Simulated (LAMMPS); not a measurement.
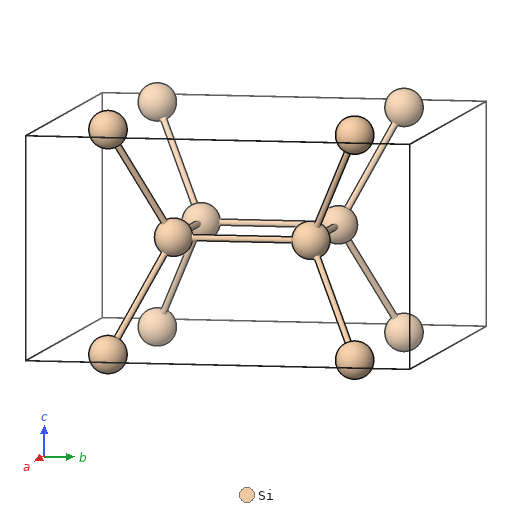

System: Si, space group I4/mmm (No. 139). The picture shows the conventional cell.

Input of the run:
```
units metal
atom_style atomic
boundary p p p
atom_modify map array
read_data data.Si
pair_style tersoff/zbl
pair_coeff * * SiC.tersoff.zbl Si
neighbor 2.0 bin
neigh_modify every 1 delay 0 check yes one 10000 page 200000
thermo_style custom step temp pe ke etotal press pxx pyy pzz pyz pxz pxy lx ly lz xy xz yz fmax
thermo_modify norm no format float %.10g
thermo 1
dump d all custom 1 dump.txt id type xsu ysu zsu fx fy fz
dump_modify d sort id format float %.9g
run 0
undump d
thermo 0
thermo_style custom step pe press vol pxx pyy pzz pyz pxz pxy fmax
thermo_modify norm no format float %.10g
change_box all x scale 0.979586108716 y scale 0.979586108716 z scale 0.979586108716 xy final $(xy*0.979586108716) xz final $(xz*0.979586108716) yz final $(yz*0.979586108716) remap units box
run 0
print "eos $(vol/atoms:%.8f) $(pe/atoms:%.9f) $(press:%.4f)"
change_box all x scale 1.007042485551 y scale 1.007042485551 z scale 1.007042485551 xy final $(xy*1.007042485551) xz final $(xz*1.007042485551) yz final $(yz*1.007042485551) remap units box
run 0
print "eos $(vol/atoms:%.8f) $(pe/atoms:%.9f) $(press:%.4f)"
change_box all x scale 1.006896769663 y scale 1.006896769663 z scale 1.006896769663 xy final $(xy*1.006896769663) xz final $(xz*1.006896769663) yz final $(yz*1.006896769663) remap units box
run 0
print "eos $(vol/atoms:%.8f) $(pe/atoms:%.9f) $(press:%.4f)"
change_box all x scale 1.006756961724 y scale 1.006756961724 z scale 1.006756961724 xy final $(xy*1.006756961724) xz final $(xz*1.006756961724) yz final $(yz*1.006756961724) remap units box
run 0
print "eos $(vol/atoms:%.8f) $(pe/atoms:%.9f) $(press:%.4f)"
change_box all x scale 1.006622709560 y scale 1.006622709560 z scale 1.006622709560 xy final $(xy*1.006622709560) xz final $(xz*1.006622709560) yz final $(yz*1.006622709560) remap units box
run 0
print "eos $(vol/atoms:%.8f) $(pe/atoms:%.9f) $(press:%.4f)"
change_box all x scale 1.006493688448 y scale 1.006493688448 z scale 1.006493688448 xy final $(xy*1.006493688448) xz final $(xz*1.006493688448) yz final $(yz*1.006493688448) remap units box
run 0
print "eos $(vol/atoms:%.8f) $(pe/atoms:%.9f) $(press:%.4f)"
change_box all x scale 1.006369598483 y scale 1.006369598483 z scale 1.006369598483 xy final $(xy*1.006369598483) xz final $(xz*1.006369598483) yz final $(yz*1.006369598483) remap units box
run 0
print "eos $(vol/atoms:%.8f) $(pe/atoms:%.9f) $(press:%.4f)"
```

Run as:
```bash
lmp -in in.lammps -log none -nocite
```

Calculation (LAMMPS 22 Jul 2025 update 4): interatomic potential or force field; energies at scaled volumes of the given cell, shape and fractions fixed unless a setting frees them, counted from the fit's minimum, third-order Birch-Murnaghan fit.

| setting | value |
| --- | --- |
| method | Tersoff |
| potentials | SiC.tersoff.zbl |

Describe the result: the energy and pressure against volume. The volume takes the values 19.98, 20.41, 20.83, 21.26, 21.68, 22.11, 22.53 Å³/atom.

A third-order Birch–Murnaghan fit gives V0 = 21.36 Å³/atom, B0 = 89.9 GPa and B′ = 4.3. The energy is 28.04 meV/atom at volume 19.98 Å³/atom and 16.44 meV/atom at 22.53 Å³/atom; the lowest computed point is at volume 21.26 Å³/atom (0.14 meV/atom), and no other minimum shows. The pressure falls from 6.92 GPa at volume 19.98 Å³/atom to −4.28 GPa at 22.53 Å³/atom, and changes sign near 21.37 Å³/atom.

| volume (Å³/atom) | energy (meV/atom) | pressure (GPa) |
| --- | --- | --- |
| 19.98 | 28.04 | 6.92 |
| 20.41 | 12.92 | 4.52 |
| 20.83 | 3.82 | 2.37 |
| 21.26 | 0.14 | 0.44 |
| 21.68 | 1.33 | −1.31 |
| 22.11 | 6.91 | −2.87 |
| 22.53 | 16.44 | −4.28 |

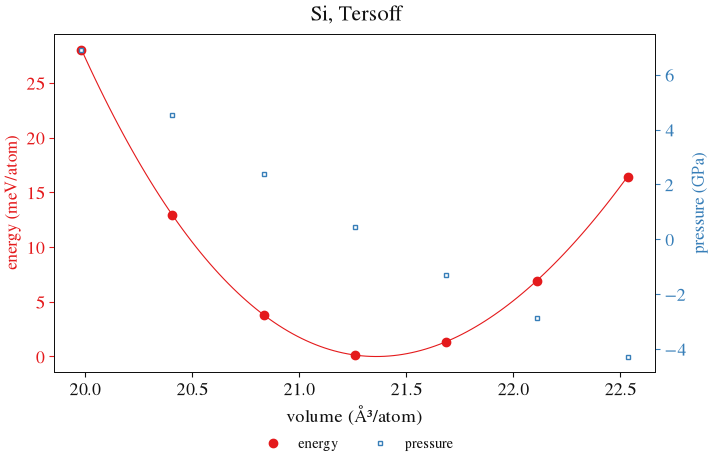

Caveats: shape and atomic fractions are frozen while scaling, which makes layered, chain and framework solids too stiff.

Timing: the LAMMPS run behind this took 0.12 s of wall time on one thread of Intel Xeon Platinum 8259CL (Skylake/Cascade Lake). The host was shared with other jobs.
